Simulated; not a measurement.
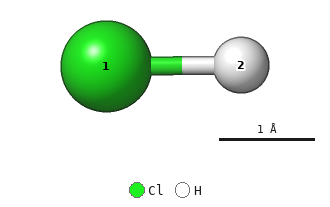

The starting structure (ball-and-stick view, seen at a tilt; atoms are numbered from 1 in the order of the input). Bond lengths as drawn: Cl–H 1.42 Å.

# HCl: geometry relaxation

- system: HCl
- method: RKS PBE0-D4/def2-TZVP

Figures and captions count atoms from 1; the log counts them from 0 in places.

### Input file
```yaml
crystal:
  periodic: [false, false, false]
  atoms:
    - {symbol: Cl, position_ang: [1.749638, -1.576714, -1.764500]}
    - {symbol: H, position_ang: [0.868521, -0.827084, -0.943473]}
basis:
  gaussian: {orbitals: def2-TZVP}
hamiltonian: {xc: pbe0, dispersion: d4}
relax: {f_tol: 0.005, max_steps: 200}
```

Hardware: 4 threads of AMD EPYC, 180 GiB of memory available, shared host.

Run as:
```bash
dft run in.yaml --threads 4 --pin off --events-out ev --progress --plain --max-ram 9574MiB
```

### Log
```
Functional definition: PBE0
  name "PBE0"
  cite "Adamo & Barone, J. Chem. Phys. 110, 6158 (1999) doi:10.1063/1.478522"
  cite "Perdew, Burke & Ernzerhof, Phys. Rev. Lett. 77, 3865 (1996) doi:10.1103/PhysRevLett.77.3865"
  parent pbe
  parameter a = 0.25
  parameter kappa = 0.804
  parameter beta = 0.06672455060314922
  exchange = (1 - a)*pbe_x(kappa = kappa, mu = beta*pi^2/3) + a*exact_x
  correlation = pbe_c(beta = beta)
312 factors; their error is unknown
mean field evaluation 1: about -12534.7636 eV, gradient 9.8e0 eV
mean field evaluation 2: about -12534.7966 eV, gradient 1.0e1 eV
mean field evaluation 4: about -12535.0297 eV, gradient 2.7e-1 eV
mean field evaluation 8: about -12535.0686 eV, gradient 9.1e-4 eV
mean field -12535.06862468 eV, -460.6552753822 hartree, gradient 4.6e-5 eV, S^2 0.000000; 0 other end points of the search recorded, 0 dependent functions left out
the calculation of the forces begins
reference -12535.06864084 eV, -460.6552759762 hartree; 9, 9 occupied and 34, 34 virtual orbitals, 312 factors
relax step   1: F+E_penalty+E_count = -12535.07329862 eV  Δ(F+E_penalty+E_count) = +0.000e0 eV  max|allowed force component| = 1.946e0 eV/Å  Δτ_max = 0.0000 Å  (21 SCF iters, accepted)
these checks for a lower state are left out or cut short: starts, cluster_reference, orbital_swaps, neighbouring_geometries, increment
312 factors; their error is unknown
mean field evaluation 16: about -12535.2898 eV, gradient 2.1e-5 eV
mean field -12535.28975892 eV, -460.6634019159 hartree, gradient 1.0e-5 eV, S^2 0.000000; 0 other end points of the search recorded, 0 dependent functions left out
the calculation of the forces begins
reference -12535.28977450 eV, -460.6634024883 hartree; 9, 9 occupied and 34, 34 virtual orbitals, 312 factors
relax step   2: F+E_penalty+E_count = -12535.29436890 eV  Δ(F+E_penalty+E_count) = -2.211e-1 eV  max|allowed force component| = 7.565e-1 eV/Å  Δτ_max = 0.0488 Å  (24 SCF iters, accepted)
these checks for a lower state are left out or cut short: starts, cluster_reference, orbital_swaps, neighbouring_geometries, increment
312 factors; their error is unknown
mean field -12535.31490763 eV, -460.6643261136 hartree, gradient 1.0e-5 eV, S^2 0.000000; 0 other end points of the search recorded, 0 dependent functions left out
the calculation of the forces begins
reference -12535.31492292 eV, -460.6643266758 hartree; 9, 9 occupied and 34, 34 virtual orbitals, 312 factors
relax step   3: F+E_penalty+E_count = -12535.31947773 eV  Δ(F+E_penalty+E_count) = -2.511e-2 eV  max|allowed force component| = 2.008e-1 eV/Å  Δτ_max = 0.0259 Å  (25 SCF iters, accepted)
these checks for a lower state are left out or cut short: starts, cluster_reference, orbital_swaps, neighbouring_geometries, increment
312 factors; their error is unknown
mean field evaluation 32: about -12535.3164 eV, gradient 9.7e-6 eV
mean field -12535.31644851 eV, -460.6643827399 hartree, gradient 1.0e-5 eV, S^2 0.000000; 0 other end points of the search recorded, 0 dependent functions left out
the calculation of the forces begins
reference -12535.31646385 eV, -460.6643833037 hartree; 9, 9 occupied and 34, 34 virtual orbitals, 312 factors
relax step   4: F+E_penalty+E_count = -12535.32102577 eV  Δ(F+E_penalty+E_count) = -1.548e-3 eV  max|allowed force component| = 1.625e-2 eV/Å  Δτ_max = 0.0045 Å  (24 SCF iters, accepted)
these checks for a lower state are left out or cut short: starts, cluster_reference, orbital_swaps, neighbouring_geometries, increment
312 factors; their error is unknown
mean field -12535.31645840 eV, -460.6643831037 hartree, gradient 4.8e-5 eV, S^2 0.000000; 0 other end points of the search recorded, 0 dependent functions left out
the calculation of the forces begins
reference -12535.31647375 eV, -460.6643836676 hartree; 9, 9 occupied and 34, 34 virtual orbitals, 312 factors
relax step   5: F+E_penalty+E_count = -12535.32103627 eV  Δ(F+E_penalty+E_count) = -1.050e-5 eV  max|allowed force component| = 1.037e-3 eV/Å  Δτ_max = 0.0004 Å  (17 SCF iters, accepted)
```

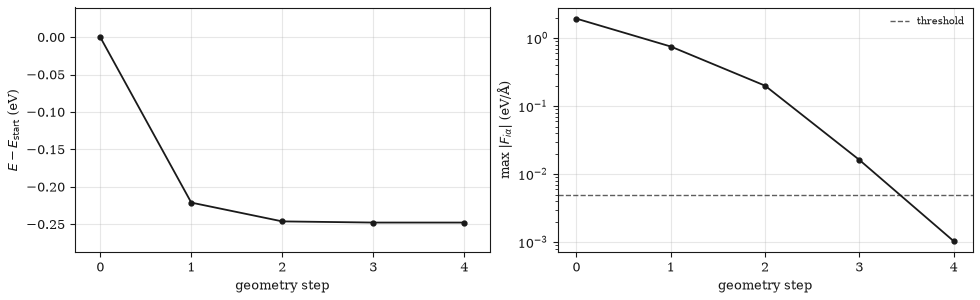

Progress of the relaxation, step by step (the first geometry is step 0 here and step 1 in the log).

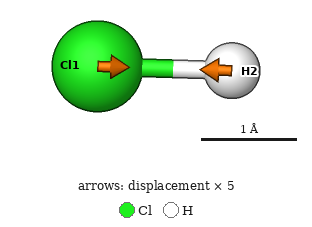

The starting structure with the displacements as orange arrows, magnified 5 times (ball-and-stick view, seen at a tilt). The two geometries are laid on each other by the best rigid fit. The largest moves after the best rigid fit, 0.070 Å, are those of Cl1 and H2. Largest moves by element: Cl 0.070 Å, H 0.070 Å. Among the contacts that change: Cl1–H2 1.419 → 1.279 Å. Over 4 geometry steps the energy falls by 0.248 eV. The largest force component goes from 1.9 to 0.001 eV/Å. (Atoms are counted from 1 in the order of the input.)

```
312 factors; their error is unknown
mean field -12535.31645840 eV, -460.6643831037 hartree, gradient 4.8e-5 eV, S^2 0.000000; 1 other end points of the search recorded, 0 dependent functions left out
the calculation of the forces begins
reference -12535.31647375 eV, -460.6643836676 hartree; 9, 9 occupied and 34, 34 virtual orbitals, 312 factors
Total energy: -12535.32105162 eV, -460.6645519011 hartree
Atom 0 at     1.706230    -1.539784    -1.724053 Å, force     0.001037    -0.000882    -0.000966 eV/Å
Atom 1 at     0.911929    -0.864014    -0.983920 Å, force    -0.001037     0.000882     0.000966 eV/Å
Dipole moment:    -0.163109     0.138768     0.151985 e Å
```

### Trajectory as extended XYZ (Å, eV, eV/Å), 5 frames, from step=1 to step=5
```
2
Properties=species:S:1:pos:R:3:forces:R:3 step=1 energy=-12535.07330
Cl    1.7496   -1.5767   -1.7645   -1.9457   1.6554   1.8130
H     0.8685   -0.8271   -0.9435    1.9457  -1.6554  -1.8130
2
Properties=species:S:1:pos:R:3:forces:R:3 step=2 energy=-12535.29437
Cl    1.7193   -1.5509   -1.7363   -0.7565   0.6436   0.7049
H     0.8988   -0.8529   -0.9717    0.7565  -0.6436  -0.7049
2
Properties=species:S:1:pos:R:3:forces:R:3 step=3 energy=-12535.31948
Cl    1.7032   -1.5372   -1.7213    0.2008  -0.1709  -0.1871
H     0.9149   -0.8666   -0.9867   -0.2008   0.1709   0.1871
2
Properties=species:S:1:pos:R:3:forces:R:3 step=4 energy=-12535.32103
Cl    1.7060   -1.5396   -1.7238    0.0163  -0.0138  -0.0151
H     0.9122   -0.8642   -0.9841   -0.0163   0.0138   0.0151
2
Properties=species:S:1:pos:R:3:forces:R:3 step=5 energy=-12535.32104
Cl    1.7062   -1.5398   -1.7241    0.0010  -0.0009  -0.0010
H     0.9119   -0.8640   -0.9839   -0.0010   0.0009   0.0010
```

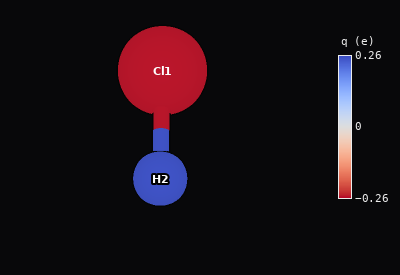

Mulliken charges, as the colour of each atom (ball-and-stick view, seen at an oblique angle; atoms are numbered from 1 in the order of the input). By element: Cl −0.25 and H +0.25 e.

### Results in brief

- outcome: converged
- total energy: −12535.3211 eV
- mean-field energy: −12535.3165 eV
- dispersion energy: −0.0046 eV
- SCF solution under orbital rotations: stable
- largest force (length of the vector) at the end: 0.002 eV/Å
- dipole moment: 1.26 D
- wall time: 3.6 s (CPU time 5.1 s)
- peak memory: 0.51 GiB
